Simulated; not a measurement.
**Eu$_{2}$SeS: geometry relaxation (part 1 of 3)**

Eu$_{2}$SeS (P1, 16 atoms in the cell), computed with DFT PBE+U, scalar-relativistic, plane waves, PAW, Ueff = 6 eV on Eu f, spin-polarised.

The structure derives from a Materials Project entry. It belongs to a series of runs on one base structure; here: the perfect supercell shaken and relaxed. Figures and captions count atoms from 1; the log counts them from 0 in places.

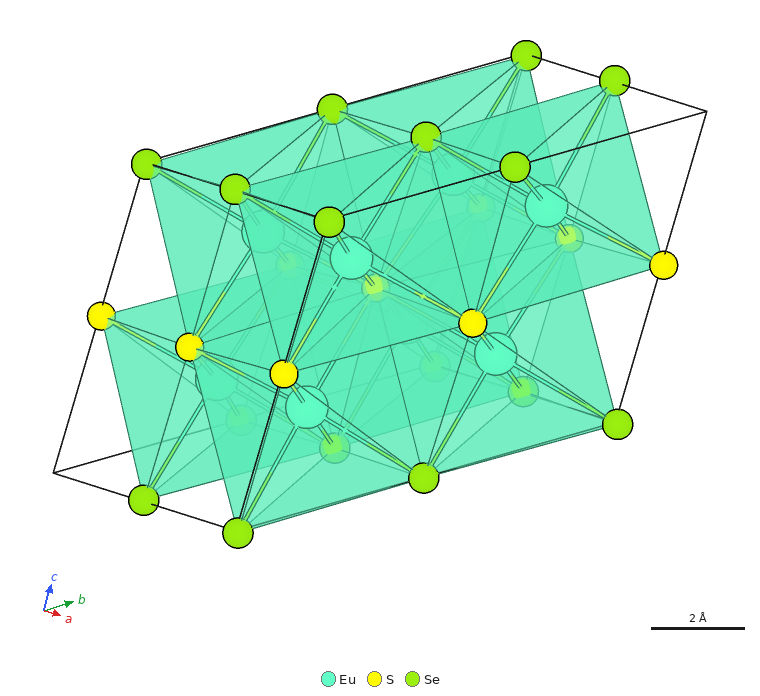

Fig. 1: The structure as given in the input (polyhedral view of the cell of the calculation, set on other vectors, seen slightly off an axis; polyhedra are completed across the faces of the cell). An atom can appear more than once, as a periodic image.

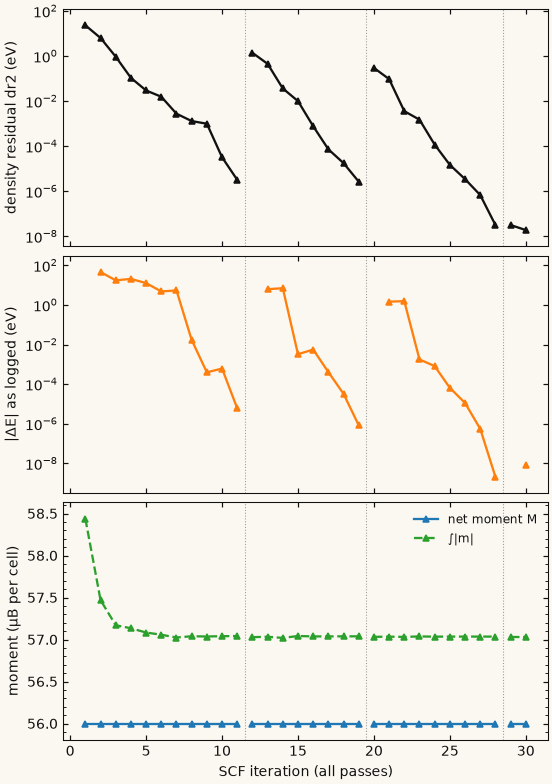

Fig. 2: Convergence of the self-consistent field: density residual dr2, size of the energy change and magnetic moment against the SCF iteration. The dotted lines part the SCF passes of the relaxation: geometry steps, rejected trials and re-solves on a re-selected basis. The passes take 11, 8, 9 and 2 iterations. The net moment stays at 56.0 μB per cell.

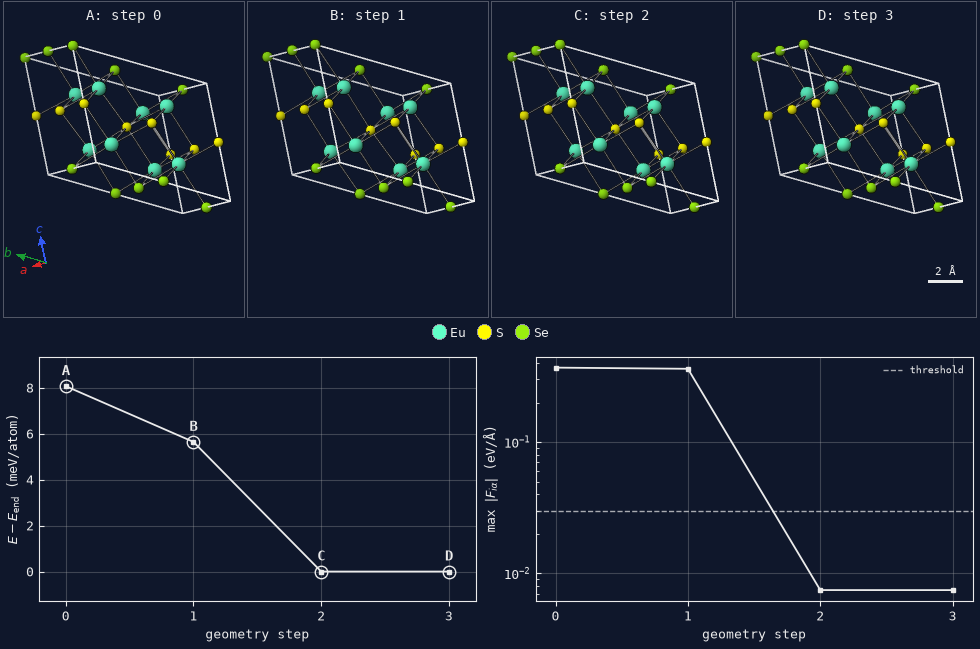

Fig. 3: Frames of the relaxation (ball-and-stick view of the cell of the calculation, seen at an oblique angle) above the curves, on which the letters mark them (the first geometry is step 0 here and step 1 in the log).

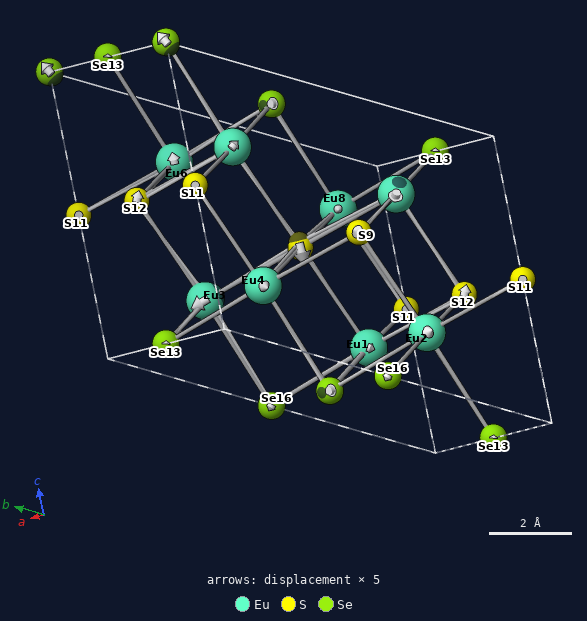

Fig. 4: Start (faint) and end (solid) with the displacements as white arrows, magnified 5 times (ball-and-stick view of the cell of the calculation, seen at an oblique angle). The largest move is that of S10, 0.13 Å. Largest moves by element: S 0.13 Å, Eu 0.11 Å, Se 0.09 Å. The cell doesn't change. Among the contacts that change: Eu5–S10 2.887 → 3.017 Å, Eu1–Se14 3.200 → 3.088 Å, Eu7–S12 3.107 → 3.018 Å, Eu1–S10 3.103 → 3.018 Å. Among the angles that change: S12–Eu3–Se16 174.0° → 178.2°, Eu3–S10–Eu7 176.1° → 179.9°, Eu3–Se14–Eu7 176.2° → 180.0°. The space group (tolerance 0.01 Å) goes from P1 (No. 1) to R-3m (No. 166). The energy falls by 8.1 meV per atom in 3 geometry steps. Largest force component: 0.37 eV/Å at the start, 0.0075 eV/Å at the end. (Atoms are counted from 1 in the order of the input.)

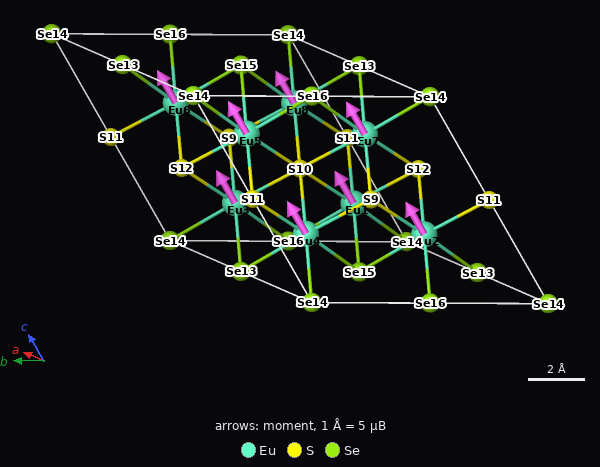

Fig. 5: Magnetic moments of the sites as pink arrows (ball-and-stick view of the cell of the calculation, seen at an oblique angle; atoms are numbered from 1 in the order of the input); small moments hardly show. The run is collinear, so the axis drawn is arbitrary. Site moments: all 8 Eu atoms (6.88 μB); all 4 S atoms (−0.06 μB); all 4 Se atoms (−0.06 μB). They are counted near the atoms and needn't add up to the moment of the cell.

The input that produced these results follows, with the program's output.

Input file
```yaml
crystal:
  lattice:
    - [4.3167321176, -7.4767993504, 0.0]
    - [8.6334642352, 0.0, 0.0]
    - [4.3167321176, -2.4922664501, 7.0533142273]
  atoms:
    - { symbol: Eu, position: [0.7465689992, 0.2519124673, 0.2600959197], spin: 7.57 }
    - { symbol: Eu, position: [0.2535628676, 0.2492605945, 0.257756174], spin: 7.57 }
    - { symbol: Eu, position: [0.744148791, 0.7351230241, 0.2706463272], spin: 7.57 }
    - { symbol: Eu, position: [0.2499593851, 0.7494009198, 0.261824951], spin: 7.57 }
    - { symbol: Eu, position: [0.2546061409, 0.757887404, 0.7346403561], spin: 7.57 }
    - { symbol: Eu, position: [0.7590552738, 0.7503180126, 0.7348641061], spin: 7.57 }
    - { symbol: Eu, position: [0.2423890484, 0.2543433494, 0.7476287872], spin: 7.57 }
    - { symbol: Eu, position: [0.7550833429, 0.2521865468, 0.7437586305], spin: 7.57 }
    - { symbol: S, position: [0.0071466079, 0.492853772, 0.5019924877] }
    - { symbol: S, position: [0.4901019885, 0.5051217003, 0.515085231] }
    - { symbol: S, position: [-0.0018693042, 0.0011840414, 0.4989954519] }
    - { symbol: S, position: [0.5050349844, 0.0013292439, 0.4919359955] }
    - { symbol: Se, position: [0.5016827231, 0.000160634, -0.0019262288] }
    - { symbol: Se, position: [1.002538781, 0.993976805, -0.0059449692] }
    - { symbol: Se, position: [0.4952210099, 0.5066980933, -0.0028834747] }
    - { symbol: Se, position: [-0.0029564511, 0.4975887009, 0.0064617133] }
basis:
  ecutwfc: 420
  xc_grid: 2
kpoints:
  mp_grid: { grid: [2, 2, 2], shift: [0.0, 0.0, 0.0] }
hamiltonian:
  xc: pbe
  hubbard: { sites: [{ species: Eu, l: f, u_eff: 6.0 }] }
scf:
  occupations: { method: gaussian, width: 0.02 }
  lower_state_search: "off"
output:
  forces: true
  stress: false
  eigenvalues: true
  populations: true
magnetization:
  spin_polarized: true
relax:
  adjacent_minimum: "off"
  f_tol: 0.03
  max_steps: 25
```

Command:
```bash
dft run input.yaml --threads 8 --pin off --max-ram 14336MiB --backend cpu --events-out ev --progress --plain --runs-dir out
```

What the program printed
```
Eu: projections on atomic orbitals take those of the free atom [Kr 4d10] 4f7 5s2 5p6 5d0 6s2, of charge +0.00 (hamiltonian.pseudopotentials.projection_atoms); the dataset's partial waves leave at most 1.0e-3 of an orbital's norm unspanned inside its sphere
S: projections on atomic orbitals take those of the free atom [Ne] 3s2 3p4, of charge +0.00 (hamiltonian.pseudopotentials.projection_atoms); the dataset's partial waves leave at most 1.6e-7 of an orbital's norm unspanned inside its sphere
Se: projections on atomic orbitals take those of the free atom [Ar] 3d10 4s2 4p4, of charge +0.00 (hamiltonian.pseudopotentials.projection_atoms); the dataset's partial waves leave at most 2.3e-6 of an orbital's norm unspanned inside its sphere
Engine: dft, aarch64-unknown-linux-gnu
Pseudopotentials: kind: paw
Pseudopotential: Eu, paw, valence charge 17, recommended cutoff 420 eV (normal), Eu.paw
Pseudopotential: S, paw, valence charge 6, recommended cutoff 420 eV (normal), S.paw
Pseudopotential: Se, paw, valence charge 16, recommended cutoff 420 eV (normal), Se.paw
Functional definition: PBE
  parameter kappa = 0.804
  parameter beta = 0.06672455060314922
  exchange = pbe_x(kappa = kappa, mu = beta*pi^2/3)
  correlation = pbe_c(beta = beta)
Crystal: 16 atoms, lattice volume = 455.296 Å³
Basis set: ecut = 420 eV, 8873 PW (Γ), exchange–correlation on 120×120×120 points (8 copies of the dense FFT grid, shifted against one another)
Bands: 171, of which v1, the nominal top of the filled ones, is band 112 counted from 1 (111 counted from 0)
Symmetry: 1 space group operations
Space group: P1 (ITA 1), of the structure as read, at distance tolerance 7.7e-5 Å
Magnetic group: BNS 1.1 (UNI 1), of the structure as read, at distance tolerance 7.7e-5 Å
k-points: 8
Non-local potential: Eu, projectors of the file, l = 0: 3, l = 1: 2, l = 2: 2, l = 3: 3
Non-local potential: S, projectors of the file, l = 0: 2, l = 1: 2, l = 2: 2
Non-local potential: Se, projectors of the file, l = 0: 2, l = 1: 2, l = 2: 3, l = 3: 1
PAW form: soft (Blöchl's): semilocal exchange-correlation on the pseudo side does not see the compensation charge
PAW one-centre angular grid: Eu, 590 points (default); XC on 64 Gauss nodes
PAW one-centre angular grid: S, 110 points (default); XC on 64 Gauss nodes
PAW one-centre angular grid: Se, 590 points (default); XC on 64 Gauss nodes
Initial density: superposition of atomic densities (chi_scale 0.1, normalization cell)
Starting moments: Σ|m| = 60.56 μB on 8 of 16 sites
Initial wavefunctions: pseudopotential atomic-orbital guess
Functional: x = pbe(κ = 0.804, μ = 0.2195149727645171), c = pbe(β = 0.06672455060314922)
SCF iter   1: F=—  HF=-95632.937942 eV  |F-HF|=—  |Δ(HF+E_count)|=         —  Δρ=2.59e-1 (↑2.59e-1 ↓1.93e-1)  dr2=2.31e1  dr2_m=2.13e2  M=56.000 μB ∫|m|=58.438 μB  β_m=1.00  ethr=3.10e-3  ⟨swp⟩=6.0  Hψ=10110  notcnv=0  defer=29
preconditioner: auto → Resta (q_TF=auto, 2.424 Å⁻¹)  ε∞=3.9  [insulator: Δε(μ)=1.288 eV  Ē_g=13.253 eV  σ=0.020 eV  W_gap=1.00  n_scr=112 (ndim 8)  ℏωp=22.6 eV  f_vac=0.000  D(μ)=0.00/eV (n_scr^D=0)  ε∞_Penn≈3.9]
spin=Collinear: Resta preconditioning applied to the charge; magnetization (m = ρ↑ − ρ↓) channel mixes plain (no charge-response kernel on spin).
SCF iter   2: F=—  HF=-95587.117830 eV  |F-HF|=—  |Δ(HF+E_count)|=    4.58e1  Δρ=4.77e-2 (↑4.77e-2 ↓2.03e-2)  dr2=6.32e0  dr2_m=4.20e0  M=56.000 μB ∫|m|=57.469 μB  β_m=1.00  ethr=3.10e-3  ⟨swp⟩=4.6  Hψ=6659  notcnv=0  defer=382
SCF iter   3: F=—  HF=-95604.518028 eV  |F-HF|=—  |Δ(HF+E_count)|=    1.74e1  Δρ=8.99e-3 (↑8.99e-3 ↓5.40e-3)  dr2=9.32e-1  dr2_m=4.75e-2  M=56.000 μB ∫|m|=57.170 μB  β_m=1.00  ethr=2.82e-3  ⟨swp⟩=6.2  Hψ=7714  notcnv=0  defer=384
SCF iter   4: F=—  HF=-95625.075905 eV  |F-HF|=—  |Δ(HF+E_count)|=    2.06e1  Δρ=4.64e-3 (↑4.64e-3 ↓3.81e-3)  dr2=1.07e-1  dr2_m=5.03e-2  M=56.000 μB ∫|m|=57.134 μB  β_m=0.30  ethr=4.16e-4  ⟨swp⟩=4.8  Hψ=5966  notcnv=0  defer=425
SCF iter   5: F=—  HF=-95637.630560 eV  |F-HF|=—  |Δ(HF+E_count)|=    1.26e1  Δρ=5.03e-3 (↑3.06e-3 ↓5.03e-3)  dr2=2.96e-2  dr2_m=6.41e-2  M=56.000 μB ∫|m|=57.083 μB  β_m=0.30  ethr=4.78e-5  ⟨swp⟩=4.7  Hψ=5826  notcnv=0  defer=441
Mixer restart at iter 5: flushing history
spin-set hold released at iteration 5 (site moments contracting): the magnetisation degrees of freedom join the quasi-Newton model from the next iteration; the mixer history was flushed
SCF iter   6: F=—  HF=-95642.412944 eV  |F-HF|=—  |Δ(HF+E_count)|=    4.78e0  Δρ=5.19e-3 (↑3.55e-3 ↓5.19e-3)  dr2=1.56e-2  dr2_m=7.75e-2  M=56.000 μB ∫|m|=57.057 μB  β_m=0.63  ethr=1.32e-5  ⟨swp⟩=4.8  Hψ=5716  notcnv=0  defer=442
SCF iter   7: F=—  HF=-95647.799350 eV  |F-HF|=—  |Δ(HF+E_count)|=    5.39e0  Δρ=2.42e-3 (↑2.42e-3 ↓1.70e-3)  dr2=2.76e-3  dr2_m=1.75e-2  M=56.000 μB ∫|m|=57.024 μB  β_m=0.81  ethr=6.98e-6  ⟨swp⟩=6.0  Hψ=7609  notcnv=0  defer=439
SCF iter   8: F=—  HF=-95647.816360 eV  |F-HF|=—  |Δ(HF+E_count)|=   1.70e-2  Δρ=4.36e-4 (↑2.20e-4 ↓4.36e-4)  dr2=1.30e-3  dr2_m=1.25e-4  M=56.000 μB ∫|m|=57.039 μB  β_m=0.81  ethr=1.23e-6  ⟨swp⟩=4.3  Hψ=5552  notcnv=0  defer=423
SCF iter   9: F=—  HF=-95647.816754 eV  |F-HF|=—  |Δ(HF+E_count)|=   3.94e-4  Δρ=5.56e-4 (↑5.56e-4 ↓7.08e-5)  dr2=9.91e-4  dr2_m=3.78e-4  M=56.000 μB ∫|m|=57.036 μB  β_m=0.63  ethr=5.79e-7  ⟨swp⟩=3.8  Hψ=5293  notcnv=0  defer=424
SCF iter  10: F=—  HF=-95647.816140 eV  |F-HF|=—  |Δ(HF+E_count)|=   6.14e-4  Δρ=1.01e-4 (↑1.01e-4 ↓4.73e-5)  dr2=3.22e-5  dr2_m=1.85e-5  M=56.000 μB ∫|m|=57.040 μB  β_m=0.82  ethr=4.43e-7  ⟨swp⟩=3.3  Hψ=4675  notcnv=0  defer=400
SCF iter  11: F=-95647.816145 eV  HF=-95647.816146 eV  |F-HF|=1.54e-6  |Δ(HF+E_count)|=   6.01e-6  Δρ=2.05e-5 (↑2.05e-5 ↓1.03e-5)  dr2=3.21e-6  dr2_m=4.13e-7  M=56.000 μB ∫|m|=57.041 μB  ethr=1.00e-8  ⟨swp⟩=18.7  Hψ=20298  notcnv=0
SCF 1 converged in 11 iterations: F = -95647.816145 eV  dr2 = 3.21e-6
  greatest PAW one-centre occupation: 1.000 electrons in one spin orbital (limit 2), on the Eu atom at site 4 (counted from 0), in its partial waves of l = 0
relax step   1: F+E_penalty+E_count = -95647.81614468 eV  Δ(F+E_penalty+E_count) = +0.000e0 eV  max|allowed force component| = 3.692e-1 eV/Å  Δτ_max = 0.0000 Å  (11 SCF iters, dr2 threshold 2.25e-5 eV, accepted)
Initial density: handed on by an earlier stage of this run
Starting moments: Σ|m| = 60.56 μB on 8 of 16 sites; this step starts from the density that it was given
Initial wavefunctions: those handed on with the density
iter 1 solved again at ethr=6.23e-4 eV; its pass at ethr=3.10e-3 eV (dr2=1.40e0 eV) is discarded
```

The PBE+U relaxation behind this (16 atoms in its input) needed 76 s of wall time on 8 threads of Arm Neoverse V1, with a peak memory of 3.3 GiB. The host was shared with other jobs. The program was a development build.
